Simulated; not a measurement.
# Counting the atoms in a cell of SnSb

SnSb, orthorhombic, space group Cmcm (No. 63), with a = 7.447 Å, b = 10.841 Å and c = 5.403 Å. Cell and atoms were relaxed with PBEsol.

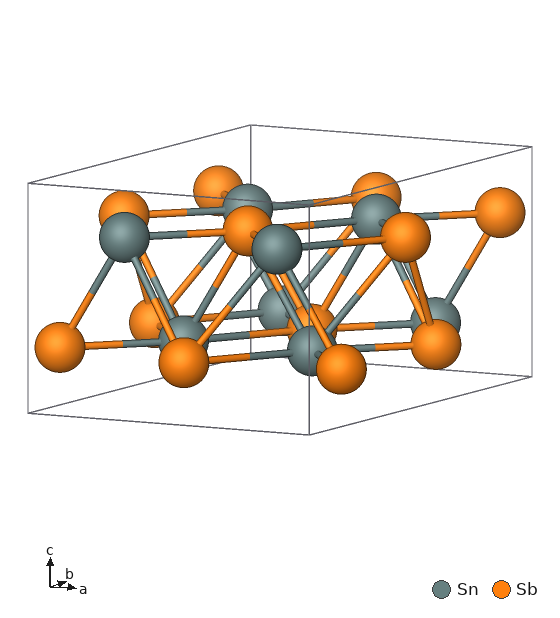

An atom on a face belongs half to this cell, one on an edge a quarter and one at a corner an eighth, since the neighbouring cells share it. That gives:

| element | place | drawn | share of each | atoms |
| --- | --- | --- | --- | --- |
| Sn | inside | 8 | 1 | 8 |
| Sb | on a face | 8 | 1/2 | 4 |
| Sb | inside | 4 | 1 | 4 |

So the cell holds 8 Sn and 8 Sb, which is eight formula units of SnSb.

Its volume is 436.13 Å³ and the atoms in it weigh 1923.76 u, so the density is 1923.76 × 1.6605 / 436.13 = 7.32 g/cm³.

The run says nothing on whether this crystal structure is the stable one.

Measured cost: 75 s on 4 threads of Arm Neoverse V1, shared host (cell relaxation, PBEsol, SnSb, 8 atoms, k-mesh 6×6×8, cutoff 420 eV).
